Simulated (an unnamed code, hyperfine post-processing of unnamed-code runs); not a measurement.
# Li6CoO4: isotropic lines and sites in a paramagnetic 7Li spectrum

Calculated values: DFT, PBEsol+U, plane-wave PAW, default files (PAW set soft_2), collinear spin, scalar-relativistic (unnamed code), contact and point-dipole shifts scaled to 330 K with Θ = -8 K (measured); spin-only moments, above the ordering temperature.

```
CELL_PARAMETERS angstrom
6.47416 0.00000 0.00000
0.00000 6.47416 0.00000
0.00000 0.00000 4.60734
ATOMIC_POSITIONS crystal
Co 0.50000 0.50000 0.50000
Co 0.00000 0.00000 0.00000
O 0.26413 0.00000 0.78542
O 0.00000 0.73587 0.21458
O 0.50000 0.23587 0.28542
O 0.73587 0.00000 0.78542
O 0.76413 0.50000 0.71458
O 0.00000 0.26413 0.21458
O 0.23587 0.50000 0.71458
O 0.50000 0.76413 0.28542
Li 0.71794 0.71794 0.00000
Li 0.78206 0.21794 0.50000
Li 0.71794 0.28206 0.00000
Li 0.21794 0.21794 0.50000
Li 0.28206 0.28206 0.00000
Li 0.21794 0.78206 0.50000
Li 0.78206 0.78206 0.50000
Li 0.28206 0.71794 0.00000
Li 0.00000 0.50000 0.45196
Li 0.00000 0.50000 0.95196
Li 0.50000 0.00000 0.04804
Li 0.50000 0.00000 0.54804
```

7Li MAS at 11.7 T (193.6 MHz), 62.5 kHz, 330 K; contact and dipolar shift alone, no orbital or quadrupolar part; lines under 1.5 % of the strongest are left out. Lines of the NMR spectrum (strongest = 100):

| position (ppm) | intensity |
| --- | --- |
| -1431.9 | 3.0 |
| -1109.1 | 13 |
| -786.3 | 35 |
| -463.5 | 79 |
| -140.7 | 55 |
| 182.1 | 55 |
| 355.6 | 2.9 |
| 504.9 | 37 |
| 678.4 | 24 |
| 827.7 | 17 |
| 1001.2 | 100 |
| 1150.5 | 4.5 |
| 1324.0 | 18 |
| 1646.8 | 5.2 |

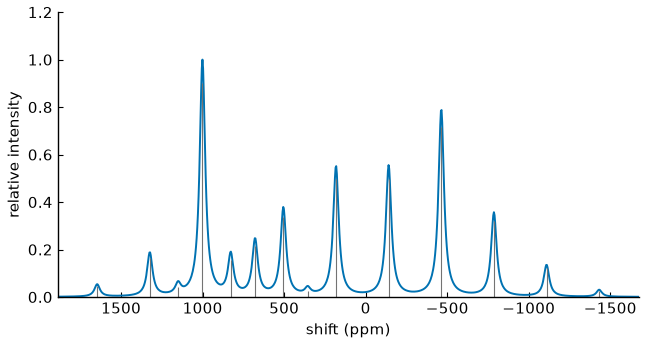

The NMR spectrum, broadened with Lorentzians of width 40 ppm; bars mark the lines.

**Question.** Which lines are isotropic ones rather than spinning sidebands, and which Li atoms give them?

Sidebands are spaced by 323 ppm (the spinning rate over the resonance of 193.6 MHz). An isotropic line need not be the tallest: it is the area-weighted centre of its own family of sidebands, and the one that stays put when the rate is changed. Isotropic shifts: -141 ppm for atom 11 and the 7 atoms equivalent to it (3 Co through links of 79° (2) and 102° (2)), reduced anisotropy 1117 ppm; 1001 ppm for atom 19 and the 3 atoms equivalent to it (4 Co through links of 112° (2) and 174° (2)), reduced anisotropy 505 ppm. The families' total areas stand as 2:1, which settles the match.

Measured cost of this study's runs, whether or not they are used above (unnamed code, Li6CoO4, 22 atoms), all on 8 threads of Intel Xeon at 2.80GHz (Skylake/Cascade Lake), shared host:

| run | level | k-mesh | cutoff | runs | wall time |
| --- | --- | --- | --- | --- | --- |
| relaxation of atoms and fields at the nuclei | PBEsol+U, spin-polarised | 3×3×4 | 420 eV | 1 | 16 s |
| SCF and fields at the nuclei | PBEsol+U, spin-polarised | 3×3×5 | 420 eV | 2 | 11 to 13 s each |
| SCF and fields at the nuclei | PBEsol, spin-polarised | 3×3×5 | 420 eV | 1 | 11 s |
| SCF and fields at the nuclei (altered settings) | PBEsol+U, spin-polarised | 3×3×5 | 299.3 eV | 1 | 22 s |

[Logs are printed without paths, hosts, clocks, repeated set-up lines and the standing remarks that a program may print on its own settings, such as how far it seeks lower states.]

[Hosts, paths, dates, database ids (printed as entryN), source tags and the programs' standing remarks are cut or masked in the printed files.]
